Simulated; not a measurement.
Single-point calculation, with input and output: Al₆Cl

- system: Al₆Cl (slab, 14 atoms in the cell)
- method: DFT PBE, scalar-relativistic, plane waves, PAW, PAW set soft_1, no spin polarisation

The structure derives from an entry of the Crystallography Open Database. Figures and captions count atoms from 1; the log counts them from 0 in places.

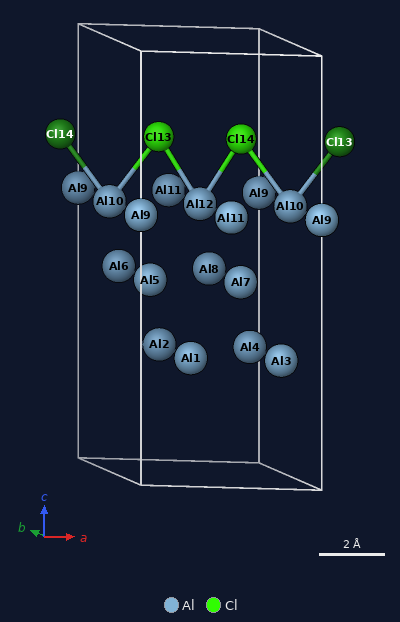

Figure 1. The structure as given in the input (ball-and-stick view of the cell of the calculation, with the vacuum cut short, seen slightly off an axis; neighbours outside the cell are drawn fainter; atoms are numbered from 1 in the order of the input).

Input:
```yaml
crystal:
  lattice:
    - [5.7135165839, 0.0, 0.0]
    - [-2.8567582919, 4.9480505066, 0.0]
    - [0.0, 0.0, 22.6013781942]
  atoms:
    - { symbol: Al, position: [0.3333333333, 0.1666666667, 0.1769803578] }
    - { symbol: Al, position: [0.3333333333, 0.6666666667, 0.1769803578] }
    - { symbol: Al, position: [0.8333333333, 0.1666666667, 0.1769803578] }
    - { symbol: Al, position: [0.8333333333, 0.6666666667, 0.1769803578] }
    - { symbol: Al, position: [0.1666666667, 0.3333333333, 0.2787759133] }
    - { symbol: Al, position: [0.1666666667, 0.8333333333, 0.2787759133] }
    - { symbol: Al, position: [0.6666666667, 0.3333333333, 0.2787759133] }
    - { symbol: Al, position: [0.6666666667, 0.8333333333, 0.2787759133] }
    - { symbol: Al, position: [0.0, 0.0, 0.3805687476] }
    - { symbol: Al, position: [0.0, 0.5, 0.3805687476] }
    - { symbol: Al, position: [0.5, 0.0, 0.3805687476] }
    - { symbol: Al, position: [0.5, 0.5, 0.3805687476] }
    - { symbol: Cl, position: [0.272031816, 0.5, 0.4725985337] }
    - { symbol: Cl, position: [0.727968184, 0.5, 0.4725985337] }
basis:
  ecutwfc: 420
kpoints:
  mp_grid: { grid: [6, 6, 1] }
hamiltonian:
  xc: pbe
  pseudopotentials: { kind: paw, paw: { folder: soft_1 } }
scf:
  occupations: { method: gaussian, width: 0.1 }
output:
  forces: true
  eigenvalues: true
efield:
  axis: 3
  dipole_correction: true
  ramp_width: 0.04
```

Command:
```bash
dft run input.yaml --threads 1 --pin off --max-ram 3072MiB --backend cpu --events-out ev --progress --plain --runs-dir out
```

Log:
```
Engine: dft, x86_64-unknown-linux-gnu
Pseudopotentials: kind: paw
Pseudopotential: Al, paw, valence charge 3, recommended cutoff 420 eV (normal), [file]
Pseudopotential: Cl, paw, valence charge 7, recommended cutoff 420 eV (normal), [file]
Functional definition: PBE
  parameter kappa = 0.804
  parameter beta = 0.06672455060314922
  exchange = pbe_x(kappa = kappa, mu = beta*pi^2/3)
  correlation = pbe_c(beta = beta)
Crystal: 14 atoms, lattice volume = 638.958 Å³
Basis set: ecut = 420 eV, 12591 PW (Γ), exchange–correlation on 80×80×320 points (8 copies of the dense FFT grid, shifted against one another)
Bands: 39, of which v1, the nominal top of the filled ones, is band 25 counted from 1 (24 counted from 0)
Symmetry: 2 space group operations
Space group: Cm (ITA 8), of the structure as read, at distance tolerance 8.6e-5 Å
k-points: 13 of 36 (time reversal used)
Non-local potential: Al, projectors of the file, l = 0: 2, l = 1: 2, l = 2: 1
Non-local potential: Cl, projectors of the file, l = 0: 2, l = 1: 2, l = 2: 1
PAW form: soft (Blöchl's): semilocal exchange-correlation on the pseudo side does not see the compensation charge
PAW one-centre angular grid: Al, 110 points (default); XC on 64 Gauss nodes
PAW one-centre angular grid: Cl, 110 points (default); XC on 64 Gauss nodes
Initial density: superposition of atomic densities (neutral atoms: chi_scale 0, normalization atom)
Initial wavefunctions: pseudopotential atomic-orbital guess
Functional: x = pbe(κ = 0.804, μ = 0.2195149727645171), c = pbe(β = 0.06672455060314922)
SCF iter   1: F=—  HF=-8610.357128 eV  |F-HF|=—  |Δ(HF+E_count)|=         —  Δρ=1.82e-2  dr2=1.06e1  ethr=3.10e-3  p=-0.000 e·Å  D=-1.29e-7 V/Å  ΔV_dip=0.00 eV  dr2_dipole=3.65e-1  V_vac-E_F(+/−)=6.63/6.63 eV  ⟨swp⟩=10.0  Hψ=3139  notcnv=0  defer=2
efield: sawtooth ramp at fractional position 0.8048 (placed from the atoms, in the widest stretch of the axis that holds none; the zero of the levels goes with the place), width 0.0400; the density the first Hamiltonian is built on has a dipole p = -0.000 e·Å; the dipole correction subtracts the counter field D = -1.29e-7 V/Å, which shifts the + side's vacuum level by +0.00 eV against the − side's; the planar-averaged density in the ramp window peaks in size at 3.7e-7 e/Å³
preconditioner: auto → LDOS  [metal: Δε(μ)=0.079 eV  Ē_g=6.542 eV  σ=0.100 eV  W_gap=0.40  n_scr=66 (ndim 8)  ℏωp=10.0 eV  f_vac=0.515  D(μ)=4.97/eV (n_scr^D=8)  β→1.0]
SCF iter   2: F=—  HF=-8608.511817 eV  |F-HF|=—  |Δ(HF+E_count)|=    1.85e0  Δρ=8.64e-3  dr2=1.40e0  ethr=3.10e-3  p=-0.131 e·Å  D=-3.71e-2 V/Å  ΔV_dip=0.84 eV  dr2_dipole=1.97e-2  V_vac-E_F(+/−)=4.84/4.00 eV  ⟨swp⟩=4.5  Hψ=1219  notcnv=0  defer=69
SCF iter   3: F=—  HF=-8608.361005 eV  |F-HF|=—  |Δ(HF+E_count)|=   1.51e-1  Δρ=1.65e-3  dr2=5.63e-2  ethr=2.80e-3  p=-0.187 e·Å  D=-5.29e-2 V/Å  ΔV_dip=1.20 eV  dr2_dipole=5.08e-4  V_vac-E_F(+/−)=5.55/4.36 eV  ⟨swp⟩=3.2  Hψ=788  notcnv=0  defer=68
SCF iter   4: F=—  HF=-8608.353834 eV  |F-HF|=—  |Δ(HF+E_count)|=   7.17e-3  Δρ=6.79e-4  dr2=7.60e-3  ethr=1.13e-4  p=-0.197 e·Å  D=-5.59e-2 V/Å  ΔV_dip=1.26 eV  dr2_dipole=3.29e-4  V_vac-E_F(+/−)=5.41/4.14 eV  ⟨swp⟩=2.5  Hψ=987  notcnv=0  defer=61
SCF iter   5: F=—  HF=-8608.352015 eV  |F-HF|=—  |Δ(HF+E_count)|=   1.82e-3  Δρ=2.00e-4  dr2=4.26e-4  ethr=1.52e-5  p=-0.210 e·Å  D=-5.95e-2 V/Å  ΔV_dip=1.35 eV  dr2_dipole=8.99e-6  V_vac-E_F(+/−)=5.45/4.11 eV  ⟨swp⟩=2.4  Hψ=821  notcnv=0  defer=61
SCF iter   6: F=—  HF=-8608.352076 eV  |F-HF|=—  |Δ(HF+E_count)|=   6.13e-5  Δρ=4.44e-5  dr2=4.20e-5  ethr=8.53e-7  p=-0.213 e·Å  D=-6.03e-2 V/Å  ΔV_dip=1.36 eV  dr2_dipole=7.94e-7  V_vac-E_F(+/−)=5.45/4.09 eV  ⟨swp⟩=2.9  Hψ=924  notcnv=0  defer=61
SCF iter   7: F=—  HF=-8608.351961 eV  |F-HF|=—  |Δ(HF+E_count)|=   1.15e-4  Δρ=1.31e-5  dr2=2.39e-6  ethr=8.40e-8  p=-0.214 e·Å  D=-6.05e-2 V/Å  ΔV_dip=1.37 eV  dr2_dipole=2.01e-7  V_vac-E_F(+/−)=5.45/4.08 eV  ⟨swp⟩=2.5  Hψ=753  notcnv=0  defer=61
SCF iter   8: F=—  HF=-8608.351962 eV  |F-HF|=—  |Δ(HF+E_count)|=   1.13e-6  Δρ=4.47e-6  dr2=2.36e-7  ethr=4.78e-9  p=-0.214 e·Å  D=-6.07e-2 V/Å  ΔV_dip=1.37 eV  dr2_dipole=6.83e-9  V_vac-E_F(+/−)=5.45/4.08 eV  ⟨swp⟩=2.3  Hψ=813  notcnv=0  defer=61
SCF iter   9: F=-8608.351962 eV  HF=-8608.351962 eV  |F-HF|=2.15e-8  |Δ(HF+E_count)|=   1.79e-7  Δρ=1.94e-6  dr2=3.99e-8  ethr=2.00e-10  p=-0.214 e·Å  D=-6.07e-2 V/Å  ΔV_dip=1.37 eV  dr2_dipole=1.75e-10  V_vac-E_F(+/−)=5.45/4.08 eV  ⟨swp⟩=24.7  Hψ=3945  notcnv=0
SCF 1 converged in 9 iterations: F = -8608.351962 eV  dr2 = 3.99e-8
  greatest PAW one-centre occupation: 0.914 electrons in one spin orbital (limit 2), on the Cl atom at site 13 (counted from 0), in its partial waves of l = 0
SCF converged after 9 iterations
Free energy (F): -8608.351962 eV
Harris-Foulkes:  -8608.351962 eV  (|F-HF|=2.15e-8)
Internal energy: -8608.330384 eV  (E = F + TS)
E sigma→0 (E₀):  -8608.341173 eV
Entropy (-TS):   -0.021578 eV (-1.541 meV/atom)
Fermi energy:    -0.161967 eV
Dipole field:    D = -0.060659 V/Å  (p = -0.214192 e·Å, saw-weighted, corrected)
Work function:   Φ+ = 5.4523 eV   Φ− = 4.0813 eV
Levels:          The Fermi level and band energies are counted from a zero that moves with the ramp; work functions are not
--- Per-component energies (eV) ---
  E_band       = -256.505682
  E_kinetic    = 569.144831
  E_local      = -11489.171819  (includes V_loc(G=0)·N_el)
  E_nonlocal   = 183.553077
  E_hartree    = 5551.360237
  E_xc         = -662.152168
  E_vxc        = -576.175222  (∫ρ·V_xc dr)
  E_paw        = -6950.428970  (= ΣΔE_a)
  E_vpaw       = -47.157393  (= ΣTr[D̂ρ^β])
  E_aug_tail   = 0.000191  (compensation charges beyond the density's cutoff)
  E_efield     = 0.006496  (sawtooth field / dipole correction)
  E_vefield    = 0.578938  (∫n·V_field dr)
  E_ewald      = 4189.357742
  E_smearing   = -0.021578  (= −TS)
  E_closure    = 0.000000  (closes the sum)
  Σ components = -8608.351962   (vs F -8608.351962, Δ=0.00e0)
--- Forces (eV/Å), atoms counted from 1 ---
  atom   1  Al    -0.00000000    -0.15200570    -0.13749773
  atom   2  Al    -0.01334449     0.16011620    -0.09768763
  atom   3  Al    -0.00000000    -0.14229028    -0.13619635
  atom   4  Al     0.01334449     0.16011620    -0.09768763
  atom   5  Al    -0.00932846    -0.14836207     0.19518977
  atom   6  Al     0.00000000     0.06321764    -0.04264535
  atom   7  Al     0.00932846    -0.14836207     0.19518977
  atom   8  Al     0.00000000     0.08378871    -0.01216025
  atom   9  Al    -0.00028137     0.12533063    -0.29149239
  atom  10  Al    -0.00000000    -0.13262977     1.18028095
  atom  11  Al     0.00028137     0.12533063    -0.29149239
  atom  12  Al    -0.00000000    -0.13063235     1.10009134
  atom  13  Cl    -2.02207845     0.06819287    -0.78193906
  atom  14  Cl     2.02207845     0.06819287    -0.78193906
  max |Σ_I F_I| component: 1.40e-5 eV/Å
--- Band table (eV; the first three rows and the last of 13) ---
  k-point 0: bands = ["-16.2745", "-14.8255", "-10.7451", "-9.0631", "-6.6326", "-6.3339", "-5.2140", "-5.1105", "-5.0394", "-4.9013", "-4.8471", "-4.7881", "-4.4464", "-4.3377", "-4.2949", "-3.6356", "-3.4380", "-3.2022", "-2.7956", "-2.7442", "-2.6687", "-2.2454", "-2.0330", "-0.6902", "-0.4388", "-0.2283", "-0.0980", "-0.0759", "0.0026", "0.3307", "1.3184", "2.3913", "2.7736", "2.8086", "2.8129", "2.9512", "3.4740", "3.8706", "4.4520"]
  k-point 1: bands = ["-16.2692", "-14.8285", "-10.5811", "-8.9095", "-6.7401", "-6.4807", "-6.4039", "-5.7761", "-5.5372", "-5.4232", "-4.7402", "-4.3205", "-4.0412", "-3.9647", "-3.8799", "-3.7291", "-3.2957", "-2.9470", "-2.8295", "-2.2374", "-2.0753", "-1.5884", "-1.5462", "-0.8874", "-0.6994", "-0.6894", "-0.5401", "0.7112", "0.8229", "0.9856", "1.6280", "1.9252", "2.2511", "2.4679", "3.4396", "3.5422", "3.7244", "3.9126", "4.0626"]
  k-point 2: bands = ["-16.2586", "-14.8346", "-10.0900", "-8.4520", "-8.1426", "-6.6843", "-6.5817", "-6.2234", "-6.0959", "-5.9004", "-4.9893", "-4.8077", "-4.2532", "-3.9990", "-3.5407", "-3.0905", "-2.8345", "-2.4446", "-2.1965", "-1.5373", "-1.4791", "-0.9412", "-0.6706", "-0.4859", "-0.4705", "-0.3958", "0.3398", "1.1737", "1.1772", "1.2686", "1.6659", "1.8378", "2.1022", "2.2501", "2.5406", "3.2872", "3.3426", "3.6662", "3.7276"]
  k-point 12: bands = ["-15.9814", "-15.2575", "-9.5893", "-8.6165", "-7.9502", "-7.6503", "-7.0551", "-6.1786", "-5.6746", "-4.9739", "-4.8212", "-4.4909", "-4.3036", "-3.9664", "-3.6987", "-3.1388", "-2.9732", "-2.7971", "-2.5901", "-2.2887", "-1.4174", "-1.0369", "-0.7627", "-0.4210", "0.0845", "0.2810", "0.7768", "1.0436", "1.0943", "1.6474", "1.7620", "1.9727", "2.4458", "2.6328", "3.1216", "3.2677", "3.6743", "3.8029", "3.8550"]
```

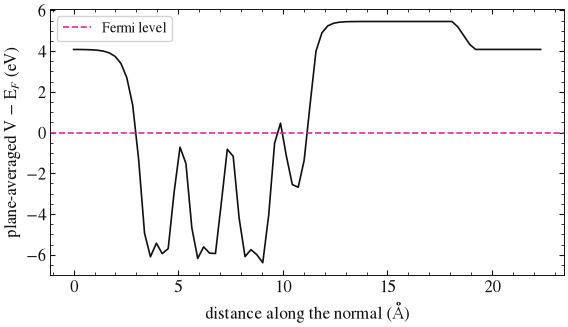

Figure 2. Plane average of the electrostatic potential energy of an electron across the cell, from the Fermi level. The vacuum level lies 5.45 eV above the Fermi level on the upper side and 4.08 eV on the lower.

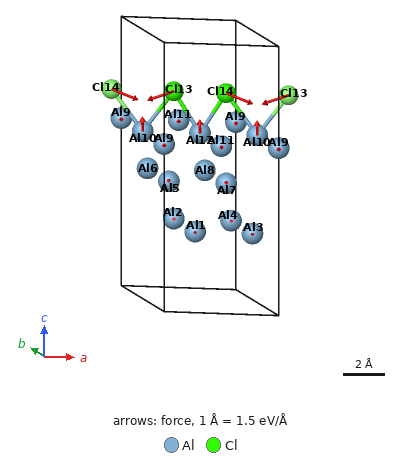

Figure 3. Forces on the atoms as red arrows (ball-and-stick view of the cell of the calculation, with the vacuum cut short, seen slightly off an axis; neighbours outside the cell are drawn fainter; atoms are numbered from 1 in the order of the input); the smallest are left out. The largest act on Cl13, Cl14 (2.17 eV/Å); Al10 (1.19 eV/Å); Al12 (1.11 eV/Å). The geometry is not a stationary point of this energy.

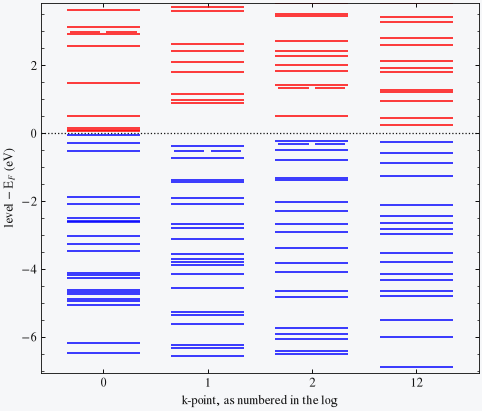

Figure 4. Kohn–Sham levels near the Fermi level (dotted) at the few k-points that the log prints; levels within 0.02 eV of each other stand side by side. The system is metallic on the full mesh.

Results in brief:

```csv
quantity,value
outcome,converged
electrons treated,50
free energy,−8608.3520 eV
"work function, top face",5.45 eV
"work function, bottom face",4.08 eV
Fermi energy,−0.162 eV
gap on the k-point mesh,none (metallic)
work function (upper face),5.45 eV
largest force (length of the vector),2.169 eV/Å
hardware,"1 thread of Intel Xeon (Granite Rapids), 32 GiB of memory available, shared host"
wall time,17 s
peak memory,0.75 GiB
```
